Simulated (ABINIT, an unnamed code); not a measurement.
# Ho (P6_3/mmc): electron-phonon coupling, part 6 of 6

Wanted: the coupling constant λ of Ho (P6_3/mmc) at ambient pressure.

ABINIT 10.8.3; DFT PBE, scalar-relativistic, plane waves, PseudoDojo norm-conserving, 4f in core pseudopotentials.

So far, electron-phonon coupling constant: step 10 (electron-phonon sums) 0.827; step 11 (integration Gaussian, broadening 0.005 Ha) 0.647; step 12 (integration Gaussian, broadening 0.01 Ha) 0.517. Also logarithmic mean frequency weighted by the coupling (K): step 10 106; step 11 102; step 12 103.

## Step 14: A second program

A second program on the same cell, potentials, cutoff and meshes tests the implementation of the phonon response, not its convergence. Its couplings are summed in its own way.

This step: DFT PBE, scalar-relativistic, plane waves, norm-conserving pseudopotentials, 4f in core (unnamed code).

input.yaml reads:

```yaml
crystal:
  lattice:
    - [3.5836218716, 0.0, 0.0]
    - [-1.7918109358, 3.1035075784, 0.0]
    - [0.0, 0.0, 5.5988683853]
  atoms:
    - { symbol: Ho, position: [0.3333333333, 0.6666666667, 0.25] }
    - { symbol: Ho, position: [0.6666666667, 0.3333333333, 0.75] }
kpoints:
  mp_grid: { grid: [12, 12, 6] }
hamiltonian:
  xc: pbe
  pseudopotentials:
    kind: nc
    paw: { Ho: "pseudopotentials/pbe/nc/lanthanide_3plus/Ho.nc.paw" }
    accuracy: standard
scf:
  occupations: { method: gaussian, width: 0.27211 }
output:
  eigenvalues: true
basis:
  ecutwfc: 571.439
phonons:
  method: dfpt
  qmesh: [4, 4, 2]
  temperatures: { t_max: 1000, t_step: 50 }
  qpath:
    path:
      - [[0.0, 0.0, 0.0], [0.5, 0.0, 0.0], [0.33333333, 0.33333333, 0.0], [0.0, 0.0, 0.0], [0.0, 0.0, 0.5], [0.5, 0.0, 0.5], [0.33333333, 0.33333333, 0.5], [0.0, 0.0, 0.5]]
      - [[0.5, 0.0, 0.5], [0.5, 0.0, 0.0]]
      - [[0.33333333, 0.33333333, 0.5], [0.33333333, 0.33333333, 0.0]]
    npoints: 10
  electrical_resistivity: { temperatures: [77, 300], mesh: [24, 24, 12] }
```

Run with:

```
dft run input.yaml --threads 16 --pin off --max-ram 32768MiB --backend cpu --events-out ev --progress --plain --runs-dir out
```

Numbers of over 12 decimals in the logs are rounded to 6 here.

The program printed:

```text
Warning: basis.ecutwfc = 571.439 eV is below the records' recommended 680.284656 eV, and the density's cutoff is lower with it unless basis.ecutrho_ratio is high enough to keep the records' density cutoff: compare with a run at a higher cutoff
Engine: dft, aarch64-unknown-linux-gnu
Pseudopotentials: kind: nc
Pseudopotential: Ho, nc, valence charge 11, recommended cutoff 680.284656 eV (normal), <dir>
Functional definition: PBE
  parameter kappa = 0.804
  parameter beta = 0.066725
  exchange = pbe_x(kappa = kappa, mu = beta*pi^2/3)
  correlation = pbe_c(beta = beta)
Crystal: 2 atoms, lattice volume = 62.269 Å³
Basis set: ecut = 571.439 eV, 1911 PW (Γ), exchange–correlation on 60×60×96 points (8 copies of the dense FFT grid, shifted against one another)
Bands: 15, of which v1, the nominal top of the filled ones, is band 11 counted from 1 (10 counted from 0)
Symmetry: 24 space group operations
k-points: 76 of 864
Non-local potential: Ho, projectors of the file, l = 0: 2, l = 1: 2, l = 2: 2, l = 3: 1
Initial density: superposition of atomic densities (chi_scale 0.1, normalization cell)
Initial wavefunctions: pseudopotential atomic-orbital guess
Functional: x = pbe(κ = 0.804, μ = 0.219515), c = pbe(β = 0.066725)
SCF iter   1: F=—  HF=-2402.839606 eV  |F-HF|=—  |Δ(HF+E_count)|=         —  Δρ=1.27e-2  dr2=1.46e-1  ethr=3.10e-3  ⟨swp⟩=4.7  Hψ=4931  notcnv=0
preconditioner: auto → Kerker (q_TF=auto, 2.294 Å⁻¹)  [metal: Δε(μ)=0.006 eV  Ē_g=2.899 eV  σ=0.272 eV  W_gap=0.01  n_scr=10 (ndim 8)  ℏωp=11.5 eV  f_vac=0.000  D(μ)=3.40/eV (n_scr^D=34)]
SCF iter   2: F=—  HF=-2402.819625 eV  |F-HF|=—  |Δ(HF+E_count)|=   2.00e-2  Δρ=8.44e-3  dr2=6.41e-2  ethr=6.65e-4  ⟨swp⟩=2.1  Hψ=2116  notcnv=0
SCF iter   3: F=—  HF=-2402.808345 eV  |F-HF|=—  |Δ(HF+E_count)|=   1.13e-2  Δρ=9.80e-4  dr2=4.63e-4  ethr=2.91e-4  ⟨swp⟩=2.6  Hψ=1974  notcnv=0
SCF iter   4: F=—  HF=-2402.808212 eV  |F-HF|=—  |Δ(HF+E_count)|=   1.32e-4  Δρ=1.16e-4  dr2=7.92e-6  ethr=2.10e-6  ⟨swp⟩=2.4  Hψ=1985  notcnv=0
SCF iter   5: F=—  HF=-2402.808216 eV  |F-HF|=—  |Δ(HF+E_count)|=   3.29e-6  Δρ=3.19e-5  dr2=5.14e-7  ethr=3.60e-8  ⟨swp⟩=2.3  Hψ=1840  notcnv=0
SCF iter   6: F=—  HF=-2402.808216 eV  |F-HF|=—  |Δ(HF+E_count)|=   8.03e-7  Δρ=4.94e-6  dr2=9.22e-9  ethr=2.33e-9  ⟨swp⟩=2.4  Hψ=1928  notcnv=0
SCF iter   7: F=—  HF=-2402.808216 eV  |F-HF|=—  |Δ(HF+E_count)|=  7.54e-10  Δρ=7.55e-7  dr2=2.99e-10  ethr=4.19e-11  ⟨swp⟩=2.4  Hψ=2097  notcnv=0
SCF iter   8: F=-2402.808216 eV  HF=-2402.808216 eV  |F-HF|=5.00e-12  |Δ(HF+E_count)|=  7.87e-11  Δρ=1.47e-7  dr2=9.82e-12  ethr=1.00e-12  ⟨swp⟩=7.2  Hψ=8278  notcnv=0
SCF 1 converged in 8 iterations: F = -2402.808216 eV  dr2 = 9.82e-12
NSCF: frozen V_eff on 76 k-points
NSCF: frozen V_eff on 172 k-points
DFPT response loops at q = (0, 0, 0) (fractional): preconditioner auto → Kerker (q_TF=auto, 2.294 Å⁻¹) (partly filled bands, converged f_vac=0.000); β = 1.00, the filter's whole step (`scf.mixing.beta` (0.50) is not read by the response loops under this deck's `scf.mixing.preconditioner`; to damp them name `kerker` or `kerker_dos`, under which they read `scf.mixing.beta`, and type it under 1.00, their step now; both keys bind the ground state too); Broyden in place of MSR1
NSCF: frozen V_eff on 344 k-points
DFPT response loops at q = (0, 0, -0.5) (fractional): mixed as the last ones told, above
NSCF: frozen V_eff on 624 k-points
DFPT response loops at q = (0, 0.25, 0) (fractional): mixed as the last ones told, above
NSCF: frozen V_eff on 624 k-points
DFPT response loops at q = (0, 0.25, -0.5) (fractional): mixed as the last ones told, above
NSCF: frozen V_eff on 344 k-points
DFPT response loops at q = (0, -0.5, 0) (fractional): mixed as the last ones told, above
NSCF: frozen V_eff on 344 k-points
DFPT response loops at q = (0, -0.5, -0.5) (fractional): mixed as the last ones told, above
NSCF: frozen V_eff on 1152 k-points
DFPT response loops at q = (0.25, 0.25, 0) (fractional): mixed as the last ones told, above
NSCF: frozen V_eff on 1152 k-points
DFPT response loops at q = (0.25, 0.25, -0.5) (fractional): mixed as the last ones told, above
SCF iter   1: F=—  HF=-2402.839606 eV  |F-HF|=—  |Δ(HF+E_count)|=         —  Δρ=1.27e-2  dr2=1.46e-1  ethr=3.10e-3  ⟨swp⟩=4.7  Hψ=4931  notcnv=0
SCF iter   2: F=—  HF=-2402.819625 eV  |F-HF|=—  |Δ(HF+E_count)|=   2.00e-2  Δρ=8.44e-3  dr2=6.41e-2  ethr=6.65e-4  ⟨swp⟩=2.1  Hψ=2116  notcnv=0
SCF iter   3: F=—  HF=-2402.808345 eV  |F-HF|=—  |Δ(HF+E_count)|=   1.13e-2  Δρ=9.80e-4  dr2=4.63e-4  ethr=2.91e-4  ⟨swp⟩=2.6  Hψ=1974  notcnv=0
SCF iter   4: F=—  HF=-2402.808212 eV  |F-HF|=—  |Δ(HF+E_count)|=   1.32e-4  Δρ=1.16e-4  dr2=7.92e-6  ethr=2.10e-6  ⟨swp⟩=2.4  Hψ=1985  notcnv=0
SCF iter   5: F=—  HF=-2402.808216 eV  |F-HF|=—  |Δ(HF+E_count)|=   3.29e-6  Δρ=3.19e-5  dr2=5.14e-7  ethr=3.60e-8  ⟨swp⟩=2.3  Hψ=1840  notcnv=0
SCF iter   6: F=—  HF=-2402.808216 eV  |F-HF|=—  |Δ(HF+E_count)|=   8.03e-7  Δρ=4.94e-6  dr2=9.22e-9  ethr=2.33e-9  ⟨swp⟩=2.4  Hψ=1928  notcnv=0
SCF iter   7: F=—  HF=-2402.808216 eV  |F-HF|=—  |Δ(HF+E_count)|=  7.54e-10  Δρ=7.55e-7  dr2=2.99e-10  ethr=4.19e-11  ⟨swp⟩=2.4  Hψ=2097  notcnv=0
SCF iter   8: F=-2402.808216 eV  HF=-2402.808216 eV  |F-HF|=4.55e-12  |Δ(HF+E_count)|=  7.82e-11  Δρ=1.47e-7  dr2=9.77e-12  ethr=1.00e-12  ⟨swp⟩=2.4  Hψ=4225  notcnv=0
SCF 2 converged in 8 iterations: F = -2402.808216 eV  dr2 = 9.77e-12
NSCF: frozen V_eff on 76 k-points
NSCF: frozen V_eff on 76 k-points
[...]
SCF converged after 8 iterations
Free energy (F): -2402.808216 eV
Harris-Foulkes:  -2402.808216 eV  (|F-HF|=5.00e-12)
Internal energy: -2402.681277 eV  (E = F + TS)
E sigma→0 (E₀):  -2402.744746 eV
Entropy (-TS):   -0.126940 eV (-63.470 meV/atom)
Fermi energy:    10.196164 eV
--- Per-component energies (eV) ---
  E_band       = -267.886127
  E_kinetic    = 589.875153
  E_local      = -1159.562464  (includes V_loc(G=0)·N_el)
  E_nonlocal   = 28.613545
  E_hartree    = 340.043631
  E_xc         = -602.500227
  E_vxc        = -406.899692  (∫ρ·V_xc dr)
  E_ewald      = -1599.150914
  E_smearing   = -0.126940  (= −TS)
  E_closure    = 0.000000  (closes the sum)
  Σ components = -2402.808216   (vs F -2402.808216, Δ=0.00e0)
--- Band table (eV; the first three rows and the last of 76) ---
  k-point 0: bands = [... 7 lower, -13.4387, 4.9110, 8.0036, 11.3361, 12.0876, 12.0876, 12.4825, 12.8019]
  k-point 1: bands = [... 7 lower, -13.4846, 5.1159, 7.8638, 11.1347, 11.9784, 11.9784, 12.2801, 12.6228]
  k-point 2: bands = [... 7 lower, -13.5037, 5.6926, 7.3479, 10.9763, 11.7801, 11.8912, 11.8912, 12.2716]
  k-point 75: bands = [... 7 lower, -13.5548, 9.6282, 9.6282, 9.7933, 9.7933, 10.7189, 10.7189, 13.2538]
--- Phonons (Γ-DFPT): 2 representative perturbations + reference (Σ response iterations 8) ---
  ASR residual: 1.316e-4 → 0.000e0 eV/Å²; symmetrization residual: 2.842e-14 eV/Å²
  ASR residual per site (eV/Å²): 1.32e-4 1.32e-4
  Γ frequencies (cm⁻¹): 0.00 0.00 0.00 65.34 65.34 110.88
--- Phonons (arbitrary-q DFPT): 8 irreducible q on the 4×4×2 mesh ---
  q = [0.0000, 0.0000, 0.0000] (star 1, of the zone-centre solve; hermiticity 1.52e-14, symmetrization 7.74e-15): -0.00 -0.00 0.00 65.34 65.34 110.88
  q = [0.0000, 0.0000, -0.5000] (star 1, 2 solved perturbations in 248 linear systems a pass and spin channel, the states on 172 of 864 k-point pairs; hermiticity 1.25e-12, symmetrization 6.27e-13): 47.60 47.60 47.60 47.60 81.98 81.98
  q = [0.0000, 0.2500, 0.0000] (star 6, 3 solved perturbations on 312 of 864 k-point pairs; hermiticity 1.87e-8, symmetrization 2.01e-14): 42.24 43.38 69.59 79.78 88.01 110.39
  q = [0.0000, 0.2500, -0.5000] (star 6, 3 solved perturbations on 312 of 864 k-point pairs; hermiticity 2.84e-8, symmetrization 5.89e-14): 63.49 63.49 63.64 63.64 94.36 94.36
  q = [0.0000, -0.5000, 0.0000] (star 3, 3 solved perturbations on 172 of 864 k-point pairs; hermiticity 3.22e-13, symmetrization 1.90e-14): 56.07 65.52 89.84 99.84 101.91 102.20
  q = [0.0000, -0.5000, -0.5000] (star 3, 3 solved perturbations on 172 of 864 k-point pairs; hermiticity 1.22e-8, symmetrization 2.13e-14): 67.15 67.15 76.39 76.39 100.87 100.87
  q = [0.2500, 0.2500, 0.0000] (star 6, 2 solved perturbations in 888 linear systems a pass and spin channel, the states on 576 of 864 k-point pairs; hermiticity 3.47e-9, symmetrization 2.53e-14): 67.25 70.95 77.56 96.29 97.77 99.37
  q = [0.2500, 0.2500, -0.5000] (star 6, 2 solved perturbations in 888 linear systems a pass and spin channel, the states on 576 of 864 k-point pairs; hermiticity 1.24e-8, symmetrization 1.67e-12): 53.56 53.56 89.19 89.19 102.34 102.34
  sum rule: each row above includes the acoustic sum rule's correction from the zone centre's row sums; it moved no ω² by more than (0.47 cm⁻¹)²
  mesh force constants: q→R imaginary residual 2.38e-18; ASR residual 1.316e-4 → 0.000e0 eV/Å²; symmetrization residual 2.665e-15 eV/Å²
  interpolated dispersion: 93 rows × 6 modes
  density of states and harmonic sums: on the 20×20×12 q-mesh, interpolated from the force constants of a 4×4×2 supercell (no non-analytic term)
  largest difference from the sums on the solved wave vectors: F 2.92e-2 eV, S 3.73e-5 and C_V 8.02e-6 eV/K
  zero-point energy: 0.028882 eV/cell   skipped modes (ω ≤ 0): 3   left out of the sums: 1.04e-4 of the cell's modes: C_V's classical limit lies that fraction below 3 k_B per atom; for a crystal, a wire or a layer, F and S can be off by more, and a phonons.interpolated_qmesh denser along its periods is the remedy for the sampling
--- Electrical resistivity: potentials and phonons of a 4×4×2 supercell ---
  scattering by harmonic phonons alone, with no dipole-dipole term; scattering by other electrons, impurities, surfaces and spin disorder is left out, and so is spin–orbit coupling
  the resistivity is that of a variational response, whose dependence on the energy is improved iteratively
  at the Fermi level of each mesh (of a tensor a third of its trace):
           mesh   spin    states/(eV spin)  plasma energy (eV)         λ      λ_tr    ħω_log (meV)
       24×24×12                     1.7450              4.2585    0.6532    0.7192           8.612
        12×12×6                     1.7807              4.1389    0.6570    0.7141           8.557
          6×6×3                     1.6271              3.6694    0.5948    0.7015           8.586
  resistivity on the deck's mesh, µΩ·cm:
     T (K)       trace/3  mesh converged            xx            yy            zz    lowest order   relaxation time
     77.00      1.1280e1              no      1.3609e1      1.3609e1      6.6229e0        1.1778e1          1.0700e1
    300.00      5.2317e1              no      6.2914e1      6.2914e1      3.1121e1        5.3981e1          4.9583e1
  mean free path at 77 K (of a tensor a third of its trace): 11.1 nm by what each carries, 9.88 by the Fermi surface alone
  Hall coefficient in a weak field at 77 K (a third of the trace): -1.084e-10 m³/C (as a tensor it moves by 9.1 % between the two finest meshes); by each state's relaxation time: -9.874e-11 m³/C; by a constant relaxation time: -9.011e-11 m³/C
  mean free path at 300 K (of a tensor a third of its trace): 2.36 nm by what each carries, 2.13 by the Fermi surface alone
  Hall coefficient in a weak field at 300 K (a third of the trace): -9.764e-11 m³/C (as a tensor it moves by 8.7 % between the two finest meshes); by each state's relaxation time: -9.007e-11 m³/C; by a constant relaxation time: -8.744e-11 m³/C
  the resistivity times a path that all electrons share, by the Fermi surface of the deck's mesh alone (a third of the trace): 1.121e-15 Ω·m²
  not converged in the mesh (λ_tr; the resistivity at 77 K by 16.28 %; the resistivity at 300 K by 13.21 %): between neighbouring meshes, the two finest first, λ moves by 0.59 % and 9.47 %, λ_tr by 1.33 % and 5.39 % and the resistivity by up to 16.28 % and 57.49 %; an estimate, no bound, puts it up to 1.1e-7 % above the Boltzmann equation's exact value after up to 4 iterations (at most 30 are made, fewer where the estimate is under 1.0e-6 % of each spin channel's own resistivity)
  vibrations of 32 cells: unjudged by the run; compare a larger repeat
  the changes of the potential over all sites missed a rigid shift's by 0.00 % (the site terms' by 0.00 %)
  at the force constants' own smearing the fine mesh and the k-points of their solves give squared frequencies that differ by 1.1 % of the larger at the most, at (0, 0, 0)
```

It took 5.7 min on 16 threads of Arm Neoverse N1, shared host; peak memory 4.1 GiB; 85 min of CPU time.

This step gave:

* sum-rule residual before enforcement: 1.32e-4 eV/Å²
* mean frequency: 77.7 cm⁻¹
* Debye temperature (second moment): 149 K
* logarithmic mean frequency: 74.4 cm⁻¹
* electron-phonon coupling constant: 0.6532
* logarithmic mean frequency weighted by the coupling: 99.9 K
* lowest mode on the q mesh (acoustic ones at the zone centre apart): 42.24 cm⁻¹
* vibrational entropy at 300 K: 50.80 J/(mol atoms K)

The alpha^2 F has structure finer than the step of the table below, so its rows give means over 1 meV, whole bins alone (the curve runs from 0.027 to 13.8 meV). Peaks (meV: height): 6.6: 0.556, 10.0: 0.483, 12.2: 0.983, 12.5: 0.645.

Table of alpha^2 F by phonon energy; means over each step:

```tsv
phonon energy (meV)	alpha^2 F
1	3.3e-4
2	0.00202
3	0.00559
4	0.0160
5	0.0423
6	0.138
7	0.511
8	0.368
9	0.320
10	0.392
11	0.322
12	0.452
13	0.343
```

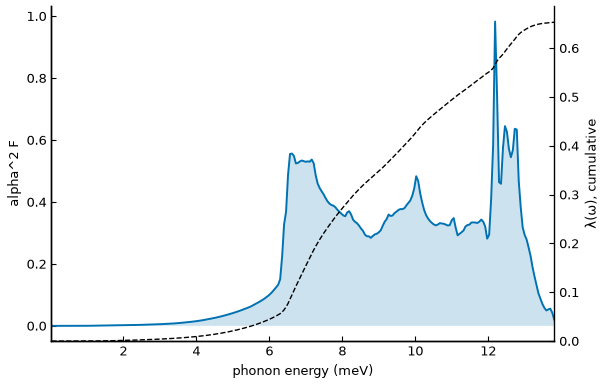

Alpha^2 F, plotted against phonon energy. The dashed line is the running λ.

## Step 15: The two compared: ABINIT PseudoDojo and the unnamed code, PseudoDojo

Numbers from this step:

```yaml
root_mean_square_difference: 0.02 cm⁻¹
largest_difference: 0.04 cm⁻¹
root_mean_square_difference_on_the_path: 0.3 cm⁻¹
largest_difference_on_the_path: 1.7 cm⁻¹
```

The two runs side by side. Further quantities:

```tsv
quantity	ABINIT PseudoDojo	unnamed code, PseudoDojo
λ	0.827	0.653
ω_log (K)	106.2	99.9
```

At the solved wavevectors the largest difference (acoustic modes at Γ apart) is 0.04 % of the highest mode; λ differs by 27 %.

## Step 16: Results

```json
{
 "space group after relaxation": "P6_3/mmc",
 "volume per atom": "31.1 Å³",
 "highest optical zone-centre mode (no LO-TO term)": "110.9 cm⁻¹",
 "lowest optical zone-centre mode": "65.3 cm⁻¹",
 "q mesh": "4×4×2",
 "lowest mode on the q mesh (acoustic ones at the zone centre apart)": "42.2 cm⁻¹",
 "zero-point energy per atom": "14.4 meV",
 "heat capacity at 300 K": "24.6 J/(mol atoms K)",
 "vibrational entropy at 300 K": "50.8 J/(mol atoms K)",
 "electron-phonon coupling constant": "0.827",
 "logarithmic mean frequency weighted by the coupling": "106.2 K",
 "density of states at the Fermi level": "3.58 states/eV/cell",
 "imaginary modes on the q mesh": "none",
 "largest difference from the unnamed code, PseudoDojo": "0.04 cm⁻¹"
}
```

What this shows: These meshes don't fix the electron-phonon coupling of Ho (P6_3/mmc): λ on the q mesh runs from 0.52 to 0.83 with the way of summing. Ho (P6_3/mmc) is dynamically stable on the 4×4×2 mesh; its spectrum reaches 112 cm⁻¹. At the PBE level the optical modes of Ho (P6_3/mmc) at the zone centre run from 65 to 111 cm⁻¹. The base run prints -0.53 GPa, mostly the error of a finite basis; the relaxation, with a smoothed and higher cutoff, had brought the cell to rest. λ is 0.83 by tetrahedra on the dense mesh and 0.65 by the unnamed code's sums without a broadening; neither is converged in the meshes. ABINIT PseudoDojo and the unnamed code, PseudoDojo agree to 0.04 cm⁻¹ (0.04 % of the highest mode compared) on all solved modes but the acoustic ones at Γ. These are harmonic frequencies at zero temperature: anharmonic shifts and linewidths and thermal expansion are left out. Spin-orbit coupling is left out, which can matter for the heavy elements here. In a metal the frequencies hang on the k mesh and the smearing, most of all near Kohn anomalies. The 4f electrons are frozen in the core as for a trivalent ion, so their moments and any magnetic order are left out. The unnamed code warns that the cutoff lies 16 % under the one recommended for these files; agreement at one cutoff is not convergence.

[Host names and launcher messages were left out of these logs when they were recorded.]

[Logs are printed without paths, hosts, clocks, repeated set-up lines and the standing remarks that a program may print on its own settings, such as how far it seeks lower states.]

[Hosts, paths, dates, database ids (printed as entryN), source tags and the programs' standing remarks are cut or masked in the printed files.]
